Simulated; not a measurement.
# Nb_C (−1) in a 128-atom cell of C (Fd-3m)

How does the lattice of C (Fd-3m) respond to Nb_C at charge −1, and which states lie at the filling edge? The model is a cell of 128 host atoms with 1 C taken out and 1 Nb put in.

Program: an electronic-structure code. Level of theory: plane-wave PAW DFT, PBEsol; relaxation and single points of a defect supercell at fixed charge in a uniform background. Results are calculated unless marked as measured.

## Step 1: Starting point

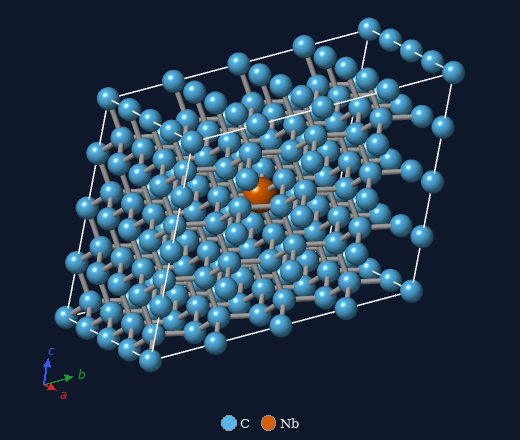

The starting structure, seen slightly off an axis (carbon blue, niobium orange). Bonds to atoms that aren't drawn are left out. Some periodic images of atoms are drawn too.

The cell holds 128 atoms: 127 C and 1 Nb. Cell: a = 10.052 Å, b = 10.052 Å, c = 10.052 Å, α = 60.0°, β = 60.0°, γ = 60.0°. It derives from C (space group Fd-3m). Nearest the centre at fractional (0.500, 0.500, 0.500): Nb85 at 0.00 Å, C86 at 1.54 Å, C54 at 1.54 Å, C78 at 1.54 Å, C84 at 1.54 Å, C53 at 2.51 Å, C55 at 2.51 Å, C83 at 2.51 Å. The cell carries charge −1.

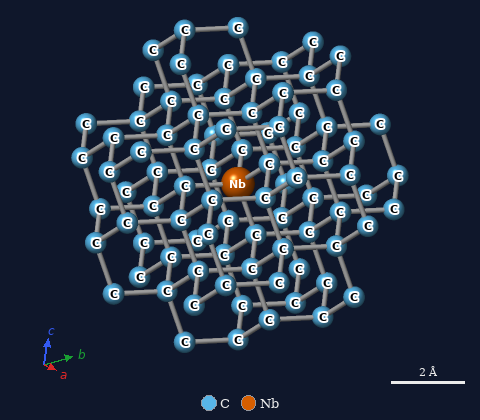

The atoms within 5 Å of the centre.

Known beforehand: the electronic dielectric constant, 5.87, and the static one, 5.87, from a response run on this crystal (DFPT, PBEsol) at that run's own cell.

The cell's shortest repeat is 10.1 Å.

## Step 2: Geometry, PBEsol

Each atom starts 0.05 Å or so off its site in a random direction: a symmetric start keeps its symmetry, and would miss off-centre moves and Jahn–Teller distortions. Forces are taken at one point at (¼, ¼, ¼). The cell holds 1 electron more than the neutral one, with a uniform background that keeps it neutral on the whole.

A first try with fixed occupations did not converge (60 cycles in all, 38 s). This run has a Fermi–Dirac width of 0.01 eV.

The input, qm1.relax_smeared/input.yaml:

```yaml
crystal:
  lattice:
    - [0.0, 7.10752372, 7.10752372]
    - [7.10752372, 0.0, 7.10752372]
    - [7.10752372, 7.10752372, 0.0]
  atoms:
    - { symbol: C, position: [0.0, 0.0, 0.0] }
    - { symbol: C, position: [0.0625, 0.0625, 0.0625] }
[... 19 atom lines left out ...]
    - { symbol: C, position: [0.0625, 0.5625, 0.5625] }
[... 1 atom line left out ...]
    - { symbol: C, position: [0.0625, 0.5625, 0.8125] }
[... 21 atom lines left out ...]
    - { symbol: C, position: [0.3125, 0.3125, 0.5625] }
    - { symbol: C, position: [0.25, 0.25, 0.75] }
    - { symbol: C, position: [0.3125, 0.3125, 0.8125] }
[... 3 atom lines left out ...]
    - { symbol: C, position: [0.3125, 0.5625, 0.3125] }
    - { symbol: C, position: [0.25, 0.5, 0.5] }
    - { symbol: C, position: [0.3125, 0.5625, 0.5625] }
    - { symbol: C, position: [0.25, 0.5, 0.75] }
    - { symbol: C, position: [0.3125, 0.5625, 0.8125] }
[... 2 atom lines left out ...]
    - { symbol: C, position: [0.25, 0.75, 0.25] }
    - { symbol: C, position: [0.3125, 0.8125, 0.3125] }
    - { symbol: C, position: [0.25, 0.75, 0.5] }
    - { symbol: C, position: [0.3125, 0.8125, 0.5625] }
    - { symbol: C, position: [0.25, 0.75, 0.75] }
[... 6 atom lines left out ...]
    - { symbol: C, position: [0.5625, 0.0625, 0.5625] }
[... 1 atom line left out ...]
    - { symbol: C, position: [0.5625, 0.0625, 0.8125] }
[... 3 atom lines left out ...]
    - { symbol: C, position: [0.5625, 0.3125, 0.3125] }
    - { symbol: C, position: [0.5, 0.25, 0.5] }
    - { symbol: C, position: [0.5625, 0.3125, 0.5625] }
    - { symbol: C, position: [0.5, 0.25, 0.75] }
    - { symbol: C, position: [0.5625, 0.3125, 0.8125] }
[... 1 atom line left out ...]
    - { symbol: C, position: [0.5625, 0.5625, 0.0625] }
    - { symbol: C, position: [0.5, 0.5, 0.25] }
    - { symbol: C, position: [0.5625, 0.5625, 0.3125] }
    - { symbol: Nb, position: [0.5, 0.5, 0.5] }
    - { symbol: C, position: [0.5625, 0.5625, 0.5625] }
    - { symbol: C, position: [0.5, 0.5, 0.75] }
    - { symbol: C, position: [0.5625, 0.5625, 0.8125] }
[... 1 atom line left out ...]
    - { symbol: C, position: [0.5625, 0.8125, 0.0625] }
    - { symbol: C, position: [0.5, 0.75, 0.25] }
    - { symbol: C, position: [0.5625, 0.8125, 0.3125] }
    - { symbol: C, position: [0.5, 0.75, 0.5] }
    - { symbol: C, position: [0.5625, 0.8125, 0.5625] }
[... 7 atom lines left out ...]
    - { symbol: C, position: [0.8125, 0.0625, 0.5625] }
[... 4 atom lines left out ...]
    - { symbol: C, position: [0.75, 0.25, 0.25] }
    - { symbol: C, position: [0.8125, 0.3125, 0.3125] }
    - { symbol: C, position: [0.75, 0.25, 0.5] }
    - { symbol: C, position: [0.8125, 0.3125, 0.5625] }
    - { symbol: C, position: [0.75, 0.25, 0.75] }
[... 2 atom lines left out ...]
    - { symbol: C, position: [0.8125, 0.5625, 0.0625] }
    - { symbol: C, position: [0.75, 0.5, 0.25] }
    - { symbol: C, position: [0.8125, 0.5625, 0.3125] }
    - { symbol: C, position: [0.75, 0.5, 0.5] }
[... 5 atom lines left out ...]
    - { symbol: C, position: [0.75, 0.75, 0.25] }
[... 4 atom lines left out ...]
    - { symbol: C, position: [0.8125, 0.8125, 0.8125] }
  host:
    repeats: [4, 4, 4]
    atoms:
      - { symbol: C, position: [0.0, 0.0, 0.0] }
      - { symbol: C, position: [0.25, 0.25, 0.25] }
total_charge: -1
basis:
  ecutwfc: 420
  xc_grid: 2
hamiltonian:
  xc: pbesol
  pseudopotentials: { kind: paw, paw: { folder: soft_1 }, xc_functional: pbe }
kpoints:
  mp_grid: { grid: [1, 1, 1], shift: [0.25, 0.25, 0.25] }
scf:
  occupations: { method: fermi_dirac, width: 0.01 }
  max_iter: 60
output:
  forces: true
  charged_corrections:
    epsilon: 5.87
    static_epsilon: 5.87
    defect_position: [0.5, 0.5, 0.5]
relax:
  f_tol: 0.02
  max_steps: 80
  random_displacement: { amplitude: 0.05, seed: 8260 }
checkpoint:
  write: "../qm1.relax_smeared.run"
  compress: false
  write_wavefunctions: true
  write_every: 100000
```

Started as:

```console
$ dft run input.yaml --threads 4 --pin off --max-ram 15073MiB --backend cpu --events-out ev --progress --plain --runs-dir out
```

Numbers of over 12 decimals in the logs are rounded to 6 here.

Output:

```text
[... repeated set-up lines and file paths are left out, and long positions are rounded to six places ...]
Engine: dft, x86_64-unknown-linux-gnu
Pseudopotentials: kind: paw
Pseudopotential: C, paw, valence charge 4, recommended cutoff 420 eV (normal), soft_1/C.paw
Pseudopotential: Nb, paw, valence charge 13, recommended cutoff 420 eV (normal), soft_1/Nb.paw
Functional definition: PBEsol
  exchange = pbesol_x
  correlation = pbesol_c
Crystal: 128 atoms, lattice volume = 718.100 Å³
Basis set: ecut = 420 eV, 14163 PW (Γ), exchange–correlation on 144×144×144 points (8 copies of the dense FFT grid, shifted against one another)
Bands: 389, of which v1, the nominal top of the filled ones, is band 261 counted from 1 (260 counted from 0)
Symmetry: 1 space group operations
k-points: 1
Non-local potential: C, projectors of the file, l = 0: 2, l = 1: 2, l = 2: 1
Non-local potential: Nb, projectors of the file, l = 0: 3, l = 1: 2, l = 2: 2, l = 3: 1
PAW form: soft (Blöchl's): semilocal exchange-correlation on the pseudo side does not see the compensation charge
PAW frozen core: C, regenerated for the run's functional, and the local potential with it (the file was generated under x = pbe(κ = 0.804, μ = 0.219515), c = pbe(β = 0.066725))
PAW frozen core: Nb, regenerated for the run's functional, and the local potential with it (the file was generated under x = pbe(κ = 0.804, μ = 0.219515), c = pbe(β = 0.066725))
PAW one-centre angular grid: C, 110 points (default); XC on 64 Gauss nodes
PAW one-centre angular grid: Nb, 590 points (default); XC on 64 Gauss nodes
Initial density: superposition of atomic densities (chi_scale 0.1, normalization cell, long waves kept (reshape's long-wave potential 0.32 eV rms))
Initial wavefunctions: pseudopotential atomic-orbital guess
Functional: x = pbesol(κ = 0.804, μ = 0.123457), c = pbesol(β = 0.046)
SCF iter   1: F=—  HF=-35821.857600 eV  |F-HF|=—  |Δ(HF+E_count)|=         —  Δρ=1.52e-1  dr2=2.24e2  ethr=3.10e-3  ⟨swp⟩=6.0  Hψ=1564  notcnv=0  defer=118
preconditioner: auto → Resta (q_TF=auto, 2.587 Å⁻¹)  ε∞=4.4  [insulator: Δε(μ)=0.322 eV  Ē_g=17.023 eV  σ=0.010 eV  W_gap=1.00  n_scr=180 (ndim 8)  ℏωp=31.4 eV  f_vac=0.000  D(μ)=0.00/eV (n_scr^D=0)  ε∞_Penn≈4.4]
SCF iter   2: F=—  HF=-35778.667570 eV  |F-HF|=—  |Δ(HF+E_count)|=    4.32e1  Δρ=8.17e-2  dr2=4.57e1  ethr=3.10e-3  ⟨swp⟩=3.0  Hψ=732  notcnv=0  defer=117
SCF iter   3: F=—  HF=-35764.005461 eV  |F-HF|=—  |Δ(HF+E_count)|=    1.47e1  Δρ=2.21e-2  dr2=3.45e0  ethr=3.10e-3  ⟨swp⟩=2.0  Hψ=715  notcnv=0  defer=121
SCF iter   4: F=—  HF=-35763.412971 eV  |F-HF|=—  |Δ(HF+E_count)|=   5.92e-1  Δρ=1.41e-2  dr2=1.14e0  ethr=6.61e-4  ⟨swp⟩=3.0  Hψ=717  notcnv=0  defer=121
SCF iter   5: F=—  HF=-35763.325783 eV  |F-HF|=—  |Δ(HF+E_count)|=   8.72e-2  Δρ=1.13e-2  dr2=6.64e-1  ethr=2.18e-4  ⟨swp⟩=2.0  Hψ=536  notcnv=0  defer=121
SCF iter   6: F=—  HF=-35763.265225 eV  |F-HF|=—  |Δ(HF+E_count)|=   6.06e-2  Δρ=4.53e-3  dr2=1.18e-1  ethr=1.27e-4  ⟨swp⟩=2.0  Hψ=450  notcnv=0  defer=121
SCF iter   7: F=—  HF=-35763.264149 eV  |F-HF|=—  |Δ(HF+E_count)|=   1.08e-3  Δρ=3.98e-3  dr2=8.20e-2  ethr=2.25e-5  ⟨swp⟩=2.0  Hψ=273  notcnv=0  defer=121
SCF iter   8: F=—  HF=-35763.261691 eV  |F-HF|=—  |Δ(HF+E_count)|=   2.46e-3  Δρ=2.12e-3  dr2=2.23e-2  ethr=1.57e-5  ⟨swp⟩=2.0  Hψ=269  notcnv=0  defer=121
SCF iter   9: F=—  HF=-35763.261680 eV  |F-HF|=—  |Δ(HF+E_count)|=   1.16e-5  Δρ=2.12e-3  dr2=2.33e-2  ethr=4.28e-6  ⟨swp⟩=2.0  Hψ=269  notcnv=0  defer=121
SCF iter  10: F=—  HF=-35763.260916 eV  |F-HF|=—  |Δ(HF+E_count)|=   7.64e-4  Δρ=1.03e-3  dr2=5.47e-3  ethr=4.28e-6  ⟨swp⟩=1.0  Hψ=268  notcnv=0  defer=121
SCF iter  11: F=—  HF=-35763.260007 eV  |F-HF|=—  |Δ(HF+E_count)|=   9.08e-4  Δρ=5.92e-5  dr2=1.71e-5  ethr=1.05e-6  ⟨swp⟩=1.0  Hψ=268  notcnv=0  defer=121
SCF iter  12: F=—  HF=-35763.260008 eV  |F-HF|=—  |Δ(HF+E_count)|=   2.74e-7  Δρ=6.75e-5  dr2=2.27e-5  ethr=1.92e-9  ⟨swp⟩=4.0  Hψ=965  notcnv=0
SCF iter  13: F=-35763.260006 eV  HF=-35763.260007 eV  |F-HF|=8.44e-8  |Δ(HF+E_count)|=   1.04e-6  Δρ=4.83e-6  dr2=1.51e-7  ethr=1.92e-9  ⟨swp⟩=2.0  Hψ=923  notcnv=0
SCF 1 converged in 13 iterations: F = -35763.260006 eV  dr2 = 1.51e-7
  greatest PAW one-centre occupation: 0.997 electrons in one spin orbital (limit 2), on the Nb atom at site 84 (counted from 0), in its partial waves of l = 0
relax step   1: F+E_penalty+E_count = -35763.26000648 eV  Δ(F+E_penalty+E_count) = +0.000e0 eV  max|allowed force component| = 1.830e1 eV/Å  Δτ_max = 0.0000 Å  (13 SCF iters, dr2 threshold 1.00e-5 eV, accepted)
[... the SCF cycles and remarks between the steps are left out from here to the last step ...]
relax step   2: F+E_penalty+E_count = -35782.88069521 eV  Δ(F+E_penalty+E_count) = -1.962e1 eV  max|allowed force component| = 7.473e0 eV/Å  Δτ_max = 0.1976 Å  (13 SCF iters, dr2 threshold 1.00e-4 eV, accepted)
relax step   3: F+E_penalty+E_count = -35788.16150195 eV  Δ(F+E_penalty+E_count) = -5.281e0 eV  max|allowed force component| = 2.572e-1 eV/Å  Δτ_max = 0.2000 Å  (15 SCF iters, dr2 threshold 1.00e-4 eV, accepted)
relax step   4: F+E_penalty+E_count = -35788.18521407 eV  Δ(F+E_penalty+E_count) = -2.371e-2 eV  max|allowed force component| = 5.620e-2 eV/Å  Δτ_max = 0.0097 Å  (7 SCF iters, dr2 threshold 4.13e-6 eV, accepted)
relax step   5: F+E_penalty+E_count = -35788.18452507 eV  Δ(F+E_penalty+E_count) = +6.890e-4 eV  max|allowed force component| = 9.198e-2 eV/Å  Δτ_max = 0.0110 Å  (9 SCF iters, rejected (line search))
SCF iter   1: F=—  HF=-35788.187183 eV  |F-HF|=—  |Δ(HF+E_count)|=         —  Δρ=7.36e-4  dr2=2.51e-3  ethr=7.63e-6  ⟨swp⟩=6.0  Hψ=915  notcnv=0  defer=121
SCF iter   2: F=—  HF=-35788.188136 eV  |F-HF|=—  |Δ(HF+E_count)|=   9.53e-4  Δρ=2.86e-3  dr2=3.84e-2  ethr=4.82e-7  ⟨swp⟩=2.0  Hψ=710  notcnv=0  defer=121
SCF iter   3: F=—  HF=-35788.187008 eV  |F-HF|=—  |Δ(HF+E_count)|=   1.13e-3  Δρ=7.23e-4  dr2=2.45e-3  ethr=4.82e-7  ⟨swp⟩=2.0  Hψ=530  notcnv=0  defer=121
SCF iter   4: F=—  HF=-35788.186898 eV  |F-HF|=—  |Δ(HF+E_count)|=   1.10e-4  Δρ=9.78e-5  dr2=4.77e-5  ethr=4.69e-7  ⟨swp⟩=2.0  Hψ=269  notcnv=0  defer=121
SCF iter   5: F=—  HF=-35788.186140 eV  |F-HF|=—  |Δ(HF+E_count)|=   7.57e-4  Δρ=8.92e-5  dr2=3.84e-5  ethr=9.14e-9  ⟨swp⟩=2.0  Hψ=529  notcnv=0  defer=121
SCF iter   6: F=—  HF=-35788.186140 eV  |F-HF|=—  |Δ(HF+E_count)|=   7.91e-7  Δρ=5.16e-5  dr2=1.34e-5  ethr=7.35e-9  ⟨swp⟩=1.0  Hψ=268  notcnv=0  defer=121
SCF iter   7: F=—  HF=-35788.186139 eV  |F-HF|=—  |Δ(HF+E_count)|=   4.07e-7  Δρ=2.03e-5  dr2=2.58e-6  ethr=2.56e-9  ⟨swp⟩=1.0  Hψ=268  notcnv=0  defer=121
SCF iter   8: F=—  HF=-35788.186139 eV  |F-HF|=—  |Δ(HF+E_count)|=   1.92e-7  Δρ=3.24e-6  dr2=2.11e-7  ethr=4.94e-10  ⟨swp⟩=2.0  Hψ=274  notcnv=0  defer=121
SCF iter   9: F=-35788.186139 eV  HF=-35788.186139 eV  |F-HF|=5.63e-8  |Δ(HF+E_count)|=   4.15e-8  Δρ=1.54e-6  dr2=6.27e-8  ethr=1.92e-11  ⟨swp⟩=4.0  Hψ=920  notcnv=0
SCF 6 converged in 9 iterations: F = -35788.186139 eV  dr2 = 6.27e-8
relax step   6: F+E_penalty+E_count = -35788.18613896 eV  Δ(F+E_penalty+E_count) = -9.249e-4 eV  max|allowed force component| = 1.044e-2 eV/Å  Δτ_max = 0.0053 Å  (9 SCF iters, accepted)
NSCF: frozen V_eff on 1 k-points
the band table was solved once a step of the walk had ended and its energy, with any forces and stress, was formed, with the checks that follow a solve (1726 applications of the Hamiltonian). They found nothing against the state; [...]
SCF converged after 9 iterations
Free energy (F): -35788.186139 eV
Harris-Foulkes:  -35788.186139 eV  (|F-HF|=5.63e-8)
Internal energy: -35788.158413 eV  (E = F + TS)
E sigma→0 (E₀):  -35788.172276 eV
Entropy (-TS):   -0.027726 eV (-0.217 meV/atom)
Fermi energy:    17.184096 eV
--- Per-component energies (eV) ---
  E_band       = 2357.905564
  E_kinetic    = 11920.349012
  E_local      = -7674.349594  (includes V_loc(G=0)·N_el)
  E_nonlocal   = 3032.217303
  E_hartree    = 1957.425310
  E_xc         = -6224.621763
  E_vxc        = -7710.120965  (∫ρ·V_xc dr)
  E_paw        = -15239.651926  (= ΣΔE_a)
  E_vpaw       = -1125.042617  (= ΣTr[D̂ρ^β])
  E_aug_tail   = 0.002649  (compensation charges beyond the density's cutoff)
  E_ewald      = -23562.397875
  E_core_change = 2.868471  (= ΣΔE_core)
  E_smearing   = -0.027726  (= −TS)
  E_closure    = 0.000000  (closes the sum)
  E_deformation_potential = -22.292421  (in the stress; not in F)
  Σ components = -35788.186139   (vs F -35788.186139, Δ=0.00e0)
--- Forces (eV/Å), atoms counted from 1 ---
  atom   1  C      0.00039331    -0.00069306     0.00059284
  atom   2  C     -0.00443884    -0.00079834    -0.00182767
  [... 50 atoms left out ...]
  atom  53  C      0.00160481     0.00386454     0.00207138
  atom  54  C     -0.00413159    -0.00444255     0.00289125
  atom  55  C     -0.00088631    -0.00172411    -0.00007509
  [... 5 atoms left out ...]
  atom  61  C     -0.00116803    -0.00047792    -0.00265701
  [... 16 atoms left out ...]
  atom  78  C     -0.00059512    -0.00586439     0.00403851
  atom  79  C     -0.00055797    -0.00118188     0.00231858
  [... 4 atoms left out ...]
  atom  84  C      0.00241568     0.00230387    -0.00515230
  atom  85  Nb     0.00906936    -0.00490272    -0.00294186
  atom  86  C     -0.00411068     0.00937483    -0.00576935
  atom  87  C     -0.00539865    -0.00559508    -0.00016752
  [... 41 atoms left out ...]
  max |Σ_I F_I| component: 6.92e-5 eV/Å
--- Charged-cell corrections in eV (Makov–Payne, q = -1.000 e, ε = 5.870) ---
  F (periodic)     = -35788.186139  (uncorrected; the corrections below are reported, never added to it)
  E_corr1          = +0.395605  (monopole, q²α_M/2εL)
  F Makov-Payne    = -35787.790534  (F + E_corr1; no measured alignment; for a localised charge, not one spread in a band: unchecked)
  no potential alignment in this run, which stands beside a crystal: run the host's input off dft write-host-input, and read the two finished runs by dft place-levels (neither reads a slab, a wire or a sheet, whose cell leaves a vacuum)
--- Band table (eV) ---
  k-point 0: bands = ["-37.2443", "-14.1510", "-14.1476", "-14.1462", [... 381 left out ...] "24.6842", "24.6843", "24.7935", "24.7936"]
--- Relaxed structure (6 steps of the walk, 5 accepted, 0 SCFs on fresh bases) ---
  F+E_penalty+E_count = -35788.18613896 eV   max|allowed force component| = 1.044e-2 eV/Å
  atoms:
    - { symbol: C, position: [-5.1432309699220226e-5, -0.000210, -0.000134] }
    - { symbol: C, position: [0.062504, 0.062356, 0.062424] }
    [... 50 atoms left out ...]
    - { symbol: C, position: [0.242381, 0.501456, 0.501525] }
    - { symbol: C, position: [0.270157, 0.576631, 0.576732] }
    - { symbol: C, position: [0.242937, 0.501195, 0.754065] }
    [... 5 atoms left out ...]
    - { symbol: C, position: [0.242943, 0.753981, 0.501278] }
    [... 16 atoms left out ...]
    - { symbol: C, position: [0.576831, 0.269774, 0.576800] }
    - { symbol: C, position: [0.501339, 0.242743, 0.754090] }
    [... 4 atoms left out ...]
    - { symbol: C, position: [0.576844, 0.576709, 0.269872] }
    - { symbol: Nb, position: [0.499471, 0.499003, 0.499113] }
    - { symbol: C, position: [0.576023, 0.575977, 0.575970] }
    - { symbol: C, position: [0.501634, 0.501507, 0.753865] }
    [... 41 atoms left out ...]
```

Elapsed: 82 s, on 4 threads of Intel Xeon 6975P-C (Granite Rapids), shared host; peak memory 2 GiB; 4.8 min of CPU time.

Relaxation path:

```csv
step,energy less that of the first step (eV),largest force component (eV/Å)
1,0.0000,18.3044
2,-19.6207,7.4728
3,-24.9015,0.2572
4,-24.9252,0.0562
5,-24.9245,0.0920
6,-24.9261,0.0104
```

Relaxation step 5 was tried and not accepted.

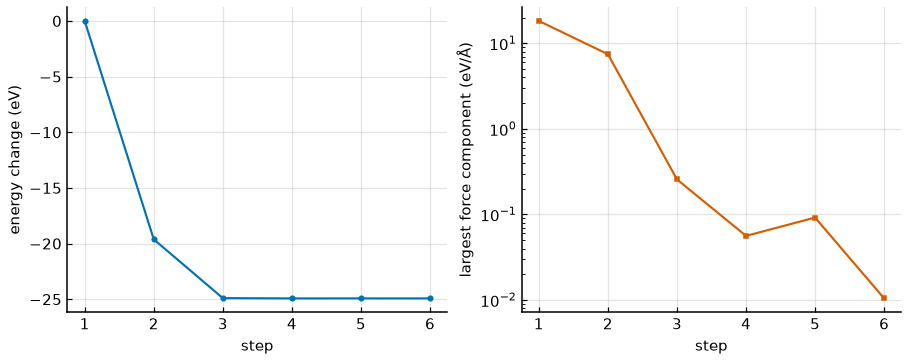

Energy and largest force along the relaxation.

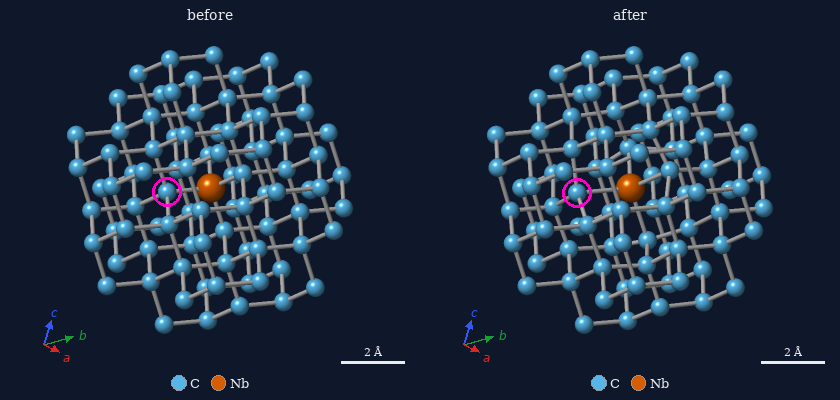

Before and after: the atoms that start within 5 Å of the centre. C78, which moves most, is ringed if it is among them.

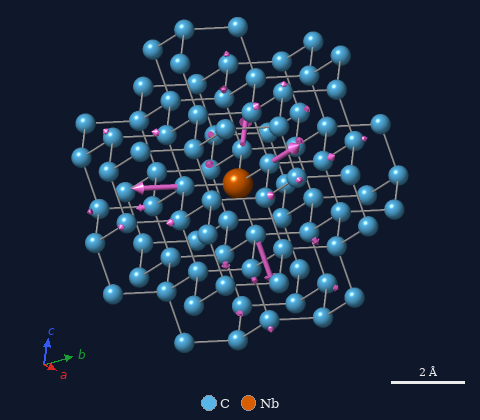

Displacements in the relaxation from the typed sites near the centre, exaggerated, the mean shift taken out; the longest in the cell stands for 0.35 Å.

The atoms that moved most (Å, from the sites as typed, ahead of the random displacement, the mean shift of all atoms taken out):

```csv
atom,dx,dy,dz,length
C78,-0.200,0.205,-0.200,0.349
C84,-0.200,-0.200,0.204,0.349
C54,0.204,-0.199,-0.199,0.347
C86,0.194,0.193,0.193,0.335
C77,-0.043,0.023,-0.043,0.065
C83,-0.043,-0.043,0.023,0.065
C53,0.023,-0.042,-0.042,0.064
C93,0.041,0.024,0.040,0.062
```

The largest force component ends at 0.0104 eV/Å, within the tolerance of 0.02 eV/Å. The energy fell by 24.93 eV, counted from the randomly displaced start.

Neighbours of Nb85 at the end:

```csv
atom,distance (Å)
C78,1.881
C84,1.881
C54,1.882
C86,1.891
C77,2.559
C83,2.559
C53,2.560
C109,2.568
C115,2.568
C79,2.569
C91,2.570
C55,2.571
C61,2.571
C117,2.583
C87,2.584
C93,2.585
```

(Part 1 of 2 ends here.)

[Logs are printed without paths, hosts, clocks, repeated set-up lines and the standing remarks that a program may print on its own settings, such as how far it seeks lower states.]

[Hosts, paths, dates, database ids (printed as entryN), source tags and the programs' standing remarks are cut or masked in the printed files.]

[A defect's name tells the site on which it was built; relaxed atoms can leave that site.]

[For some hosts the program warned that the k-mesh of the response run may be too coarse for force constants and the static dielectric constant; such warnings are not shown here.]
